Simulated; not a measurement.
**Molecular dynamics of C3H7ClSn (part 1 of 2)**

System: C3H7ClSn.
Method: RKS revPBE/def2-SVP.

The geometry comes from this level: PBE0-D4/def2-TZVP.

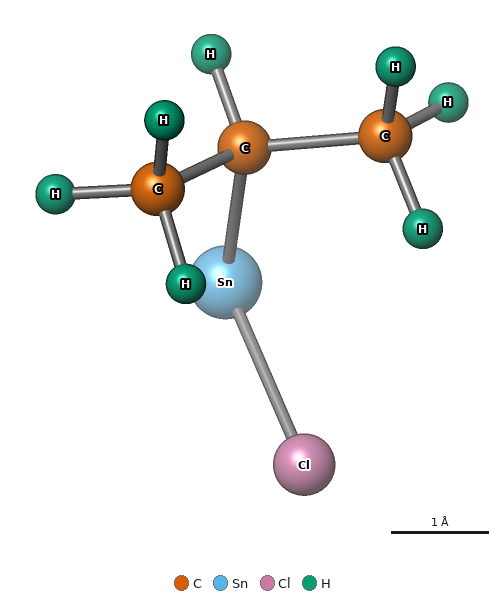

*The input geometry (ball-and-stick view, seen at a tilt). Sticks mark near contacts.*

The input:
```yaml
crystal:
  periodic: [false, false, false]
  atoms:
    - {symbol: C, position_ang: [-0.741013, 0.247295, 1.089979]}
    - {symbol: C, position_ang: [-0.193123, -0.615105, -0.037854]}
    - {symbol: C, position_ang: [1.273106, -0.318136, -0.316693]}
    - {symbol: Sn, position_ang: [-1.400352, -0.367249, -1.867314]}
    - {symbol: Cl, position_ang: [-0.911201, 1.955395, -2.093945]}
    - {symbol: H, position_ang: [-1.784427, 0.016755, 1.329991]}
    - {symbol: H, position_ang: [-0.686101, 1.309344, 0.834880]}
    - {symbol: H, position_ang: [-0.162930, 0.101885, 2.011134]}
    - {symbol: H, position_ang: [-0.303706, -1.674024, 0.229282]}
    - {symbol: H, position_ang: [1.882526, -0.474603, 0.582178]}
    - {symbol: H, position_ang: [1.692750, -0.957909, -1.100342]}
    - {symbol: H, position_ang: [1.411569, 0.721255, -0.627397]}
basis:
  gaussian: {orbitals: def2-SVP}
hamiltonian: {xc: {name: revPBE}}
md: {timestep: 2 fs, n_steps: 30, ensemble: nvt_langevin, temperature: 500, initial_velocities: maxwell_boltzmann, friction: 0.01, seed: 987}
```

Run on 4 threads of Arm Neoverse V2, 23 GiB of memory available, shared host.

Launched with:
```bash
dft run in.yaml --threads 4 --pin off --events-out ev --progress --plain --max-ram 11315MiB
```

What the program printed:
```
Functional definition: revPBE
  name "revPBE"
  cite "Zhang & Yang, Phys. Rev. Lett. 80, 890 (1998) doi:10.1103/PhysRevLett.80.890"
  cite "Perdew, Burke & Ernzerhof, Phys. Rev. Lett. 77, 3865 (1996) doi:10.1103/PhysRevLett.77.3865"
  parameter kappa = 1.245
  parameter beta = 0.06672455060314922
  exchange = pbe_x(kappa = kappa, mu = beta*pi^2/3)
  correlation = pbe_c(beta = beta)
1366 factors; their error is unknown
mean field evaluation 1: about -21558.5198 eV, gradient 7.1e1 eV
mean field evaluation 2: about -21442.8377 eV, gradient 1.8e2 eV
mean field evaluation 4: about -21571.2538 eV, gradient 1.9e1 eV
mean field evaluation 8: about -21572.2617 eV, gradient 1.2e-1 eV
mean field evaluation 16: about -21572.2094 eV, gradient 5.8e-4 eV
mean field -21572.20939624 eV, -792.7640731431 hartree, gradient 1.5e-5 eV, S^2 0.000000; 0 other end points of the search recorded, 0 dependent functions left out
the calculation of the forces begins
reference -21572.20943999 eV, -792.7640747508 hartree; 32, 32 occupied and 89, 89 virtual orbitals, 1366 factors
md step     0: t =     0.00 fs  T =   458.3 K  F+E_penalty+E_count = -21572.20939624 eV  E_kin = 0.710930 eV  (30 SCF iters)
these checks for a lower state are left out or cut short: starts, cluster_reference, orbital_swaps, neighbouring_geometries, increment
1366 factors; their error is unknown
mean field -21571.90012870 eV, -792.7527077708 hartree, gradient 2.3e-5 eV, S^2 0.000000; 0 other end points of the search recorded, 0 dependent functions left out
the calculation of the forces begins
reference -21571.90017247 eV, -792.7527093791 hartree; 32, 32 occupied and 89, 89 virtual orbitals, 1366 factors
md step     1: t =     2.00 fs  T =   324.0 K  F+E_penalty+E_count = -21571.90012870 eV  E_kin = 0.502624 eV  (29 SCF iters)
[... from here on the SCF iterations and repeated set-up lines of each step are left out, up to the last step ...]
md step     2: t =     4.00 fs  T =   326.2 K  F+E_penalty+E_count = -21571.91508790 eV  E_kin = 0.505954 eV  (29 SCF iters)
md step     3: t =     6.00 fs  T =   280.2 K  F+E_penalty+E_count = -21571.86126069 eV  E_kin = 0.434686 eV  (29 SCF iters)
md step     4: t =     8.00 fs  T =   224.7 K  F+E_penalty+E_count = -21571.75252015 eV  E_kin = 0.348524 eV  (31 SCF iters)
md step     5: t =    10.00 fs  T =   337.2 K  F+E_penalty+E_count = -21571.95332067 eV  E_kin = 0.523109 eV  (31 SCF iters)
md step     6: t =    12.00 fs  T =   351.5 K  F+E_penalty+E_count = -21571.93045590 eV  E_kin = 0.545256 eV  (30 SCF iters)
md step     7: t =    14.00 fs  T =   311.2 K  F+E_penalty+E_count = -21571.86183169 eV  E_kin = 0.482725 eV  (30 SCF iters)
md step     8: t =    16.00 fs  T =   255.9 K  F+E_penalty+E_count = -21571.80421698 eV  E_kin = 0.396992 eV  (31 SCF iters)
md step     9: t =    18.00 fs  T =   215.8 K  F+E_penalty+E_count = -21571.71885797 eV  E_kin = 0.334773 eV  (32 SCF iters)
md step    10: t =    20.00 fs  T =   260.4 K  F+E_penalty+E_count = -21571.77978251 eV  E_kin = 0.403966 eV  (32 SCF iters)
md step    11: t =    22.00 fs  T =   298.9 K  F+E_penalty+E_count = -21571.94887555 eV  E_kin = 0.463618 eV  (31 SCF iters)
md step    12: t =    24.00 fs  T =   214.1 K  F+E_penalty+E_count = -21571.79475527 eV  E_kin = 0.332164 eV  (31 SCF iters)
md step    13: t =    26.00 fs  T =   227.9 K  F+E_penalty+E_count = -21571.83650140 eV  E_kin = 0.353502 eV  (31 SCF iters)
md step    14: t =    28.00 fs  T =   205.9 K  F+E_penalty+E_count = -21571.71878896 eV  E_kin = 0.319342 eV  (30 SCF iters)
md step    15: t =    30.00 fs  T =   179.9 K  F+E_penalty+E_count = -21571.67628706 eV  E_kin = 0.279040 eV  (31 SCF iters)
md step    16: t =    32.00 fs  T =   231.2 K  F+E_penalty+E_count = -21571.75785587 eV  E_kin = 0.358639 eV  (31 SCF iters)
md step    17: t =    34.00 fs  T =   304.4 K  F+E_penalty+E_count = -21571.85156732 eV  E_kin = 0.472179 eV  (31 SCF iters)
md step    18: t =    36.00 fs  T =   383.6 K  F+E_penalty+E_count = -21571.96657897 eV  E_kin = 0.594935 eV  (30 SCF iters)
md step    19: t =    38.00 fs  T =   349.6 K  F+E_penalty+E_count = -21571.93276414 eV  E_kin = 0.542200 eV  (31 SCF iters)
md step    20: t =    40.00 fs  T =   320.9 K  F+E_penalty+E_count = -21571.88002781 eV  E_kin = 0.497683 eV  (30 SCF iters)
md step    21: t =    42.00 fs  T =   243.4 K  F+E_penalty+E_count = -21571.77563111 eV  E_kin = 0.377470 eV  (30 SCF iters)
md step    22: t =    44.00 fs  T =   253.0 K  F+E_penalty+E_count = -21571.82170168 eV  E_kin = 0.392440 eV  (32 SCF iters)
md step    23: t =    46.00 fs  T =   249.9 K  F+E_penalty+E_count = -21571.84272792 eV  E_kin = 0.387602 eV  (30 SCF iters)
md step    24: t =    48.00 fs  T =   281.3 K  F+E_penalty+E_count = -21571.94819928 eV  E_kin = 0.436406 eV  (30 SCF iters)
md step    25: t =    50.00 fs  T =   288.5 K  F+E_penalty+E_count = -21571.99621496 eV  E_kin = 0.447485 eV  (29 SCF iters)
md step    26: t =    52.00 fs  T =   264.0 K  F+E_penalty+E_count = -21571.96443010 eV  E_kin = 0.409489 eV  (30 SCF iters)
md step    27: t =    54.00 fs  T =   309.4 K  F+E_penalty+E_count = -21571.98193766 eV  E_kin = 0.479893 eV  (31 SCF iters)
md step    28: t =    56.00 fs  T =   276.8 K  F+E_penalty+E_count = -21571.97816072 eV  E_kin = 0.429412 eV  (31 SCF iters)
md step    29: t =    58.00 fs  T =   284.7 K  F+E_penalty+E_count = -21571.91593579 eV  E_kin = 0.441585 eV  (31 SCF iters)
these checks for a lower state are left out or cut short: starts, cluster_reference, orbital_swaps, neighbouring_geometries, increment
1366 factors; their error is unknown
mean field -21571.96971379 eV, -792.7552649754 hartree, gradient 2.2e-5 eV, S^2 0.000000; 0 other end points of the search recorded, 0 dependent functions left out
the calculation of the forces begins
reference -21571.96975762 eV, -792.7552665862 hartree; 32, 32 occupied and 89, 89 virtual orbitals, 1366 factors
1366 factors; their error is unknown
mean field evaluation 256: about -21445.7725 eV, gradient 1.8e2 eV
mean field -21571.96971379 eV, -792.7552649754 hartree, gradient 2.6e-5 eV, S^2 0.000000; 1 other end points of the search recorded, 0 dependent functions left out
the calculation of the forces begins
reference -21571.96975762 eV, -792.7552665862 hartree; 32, 32 occupied and 89, 89 virtual orbitals, 1366 factors
md step    30: t =    60.00 fs  T =   330.3 K  F+E_penalty+E_count = -21571.96971379 eV  E_kin = 0.512333 eV  (31 SCF iters)
```

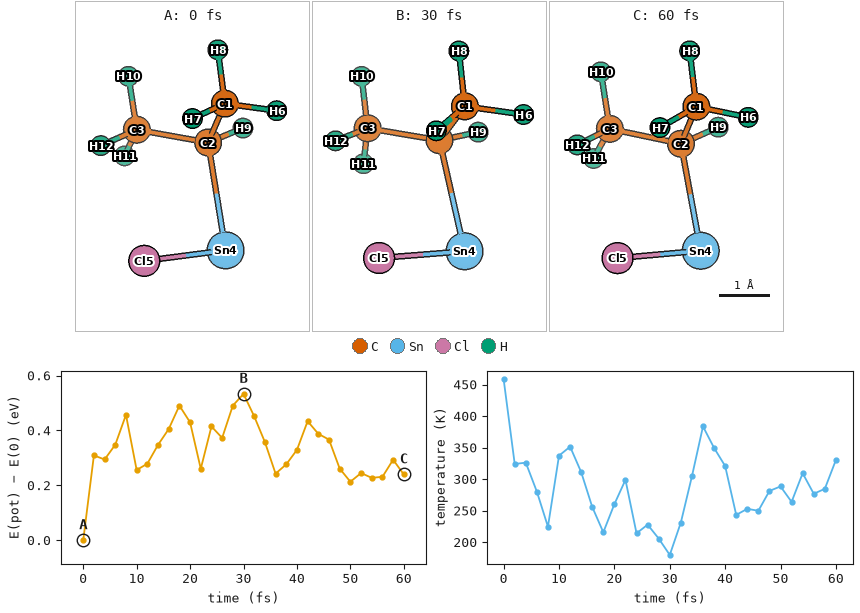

*Frames of the molecular dynamics (ball-and-stick, seen at a tilt) above the curves, on which the letters mark them.*

The trajectory kept here has 31 frames over 60 fs. The temperature starts at 458 K, ranges from 180 to 458 K and averages 284 K over the second half. The potential energy ends 0.240 eV above its first value. After an unweighted best fit of the last frame on the first, the root-mean-square displacement is 0.12 Å.

```
Total energy: -21571.96975762 eV, -792.7552665862 hartree
Atom 0 at    -0.824561     0.165017     1.059518 Å, force    -1.145744     0.476178    -0.288666 eV/Å
Atom 1 at    -0.186329    -0.722679    -0.075728 Å, force    -0.775157    -1.068515     2.013487 eV/Å
Atom 2 at     1.247128    -0.300220    -0.244572 Å, force     0.885134     1.380678     0.697494 eV/Å
Atom 3 at    -1.417909    -0.423924    -1.878810 Å, force    -0.418864    -0.240723    -0.510912 eV/Å
Atom 4 at    -0.966912     1.949776    -1.941881 Å, force     0.007653     0.364803    -0.171698 eV/Å
Atom 5 at    -1.954899     0.009666     1.236799 Å, force     1.095341    -0.096016    -0.182518 eV/Å
Atom 6 at    -0.744514     1.231492     0.699006 Å, force    -0.063714    -0.423492     0.318930 eV/Å
Atom 7 at    -0.345995     0.155738     2.078929 Å, force     0.056253    -0.408007    -0.469152 eV/Å
Atom 8 at    -0.272637    -1.856110     0.186530 Å, force     0.100630     1.277600    -0.266494 eV/Å
Atom 9 at     1.864797    -0.452657     0.731361 Å, force    -0.562577     0.055889    -1.302209 eV/Å
Atom 10 at     1.717838    -0.787906    -1.112695 Å, force     0.490947    -0.201138    -0.022737 eV/Å
Atom 11 at     1.232416     0.832281    -0.457839 Å, force     0.330098    -1.117258     0.184475 eV/Å
Dipole moment:    -0.058311    -0.505739     0.053200 e Å
```

Trajectory as extended XYZ (Å, eV, eV/Å), 17 of the 31 frames kept, from step=0 to step=30:
```
12
Properties=species:S:1:pos:R:3:forces:R:3 step=0 time_fs=0.0 energy=-21572.20940 temperature=458.3
C    -0.7410    0.2473    1.0900   -0.0104  -0.0949  -0.0520
C    -0.1931   -0.6151   -0.0379    0.1245   0.1435   0.1248
C     1.2731   -0.3181   -0.3167   -0.0756  -0.0754  -0.0051
Sn   -1.4004   -0.3672   -1.8673   -0.5387  -0.6373  -0.5177
Cl   -0.9112    1.9554   -2.0939    0.1206   0.7136  -0.1125
H    -1.7844    0.0168    1.3300   -0.5420  -0.1016   0.1546
H    -0.6861    1.3093    0.8349    0.0100   0.5481  -0.0941
H    -0.1629    0.1019    2.0111    0.2717  -0.0565   0.5048
H    -0.3037   -1.6740    0.2293   -0.0761  -0.5555   0.1142
H     1.8825   -0.4746    0.5822    0.3554  -0.0807   0.4463
H     1.6927   -0.9579   -1.1003    0.2514  -0.3236  -0.3999
H     1.4116    0.7213   -0.6274    0.1091   0.5204  -0.1635
12
Properties=species:S:1:pos:R:3:forces:R:3 step=2 time_fs=4.0 energy=-21571.91509 temperature=326.2
C    -0.7635    0.2406    1.0670    0.2160   1.0912   1.5729
C    -0.1722   -0.6066   -0.0288   -0.3353  -2.0034   0.9664
C     1.2851   -0.3141   -0.3304    0.9588  -0.9239  -0.2832
Sn   -1.4049   -0.3709   -1.8698   -0.3948  -0.5799  -0.3213
Cl   -0.9056    1.9722   -2.0813    0.0800   0.4354  -0.0757
H    -1.7816    0.0363    1.4063   -0.7916  -0.6163  -0.2737
H    -0.7923    1.3317    0.9083    0.2212   0.2875  -0.5827
H    -0.2190    0.1732    2.0432    0.3406  -0.2311  -0.1449
H    -0.1844   -1.7098    0.4199   -0.3075   1.4519  -1.1795
H     1.8544   -0.5501    0.6306    0.0750   0.3005  -0.9204
H     1.6532   -1.0275   -1.1860   -0.1675   1.0849   1.2208
H     1.4493    0.7514   -0.6233    0.1052  -0.2968   0.0214
12
Properties=species:S:1:pos:R:3:forces:R:3 step=4 time_fs=8.0 energy=-21571.75252 temperature=224.7
C    -0.7911    0.2506    1.0627   -1.8217   2.2475   1.8755
C    -0.1545   -0.6071   -0.0080   -0.5779   1.4193  -0.6531
C     1.3033   -0.3207   -0.3515   -0.5347   1.4895   1.7183
Sn   -1.4076   -0.3747   -1.8738   -0.2240  -0.4113  -0.0920
Cl   -0.8994    1.9865   -2.0699    0.0363   0.2006  -0.0673
H    -1.8921   -0.0422    1.4015    1.6534   0.1200  -0.8178
H    -0.8859    1.4155    0.9119    0.2917  -1.7184  -0.3865
H    -0.2371    0.2168    2.0395    0.0857  -0.2186  -0.1596
H    -0.1132   -1.5666    0.4540   -0.4839  -1.8908   0.0389
H     1.8312   -0.5949    0.5774    0.7752   0.0993   0.0165
H     1.6094   -0.9637   -1.1323    0.8899  -1.0674  -1.4232
H     1.5270    0.7447   -0.5970   -0.0901  -0.2695  -0.0497
12
Properties=species:S:1:pos:R:3:forces:R:3 step=6 time_fs=12.0 energy=-21571.93046 temperature=351.5
C    -0.8341    0.2878    1.0791    2.3263  -1.2976  -0.1259
C    -0.1491   -0.5967    0.0105   -0.1282  -0.2151  -0.0770
C     1.3204   -0.3240   -0.3567    0.3581  -0.7183   0.0802
Sn   -1.4088   -0.3812   -1.8779    0.0126  -0.2531   0.0161
Cl   -0.8942    1.9970   -2.0621   -0.0177   0.0429  -0.0526
H    -1.7824   -0.1198    1.2697   -2.1265  -0.7543   0.5942
H    -0.9433    1.3107    0.8503   -0.0828   1.9379  -0.7086
H    -0.2617    0.2219    2.0135    0.2036   0.0646   0.5770
H    -0.1171   -1.6341    0.4716   -0.4791   0.3534  -0.7237
H     1.9086   -0.6061    0.5351    0.4857  -0.1543   0.0994
H     1.6841   -0.9804   -1.2158   -0.2431   0.4598   0.6320
H     1.6246    0.7069   -0.5659   -0.3089   0.5340  -0.3111
```
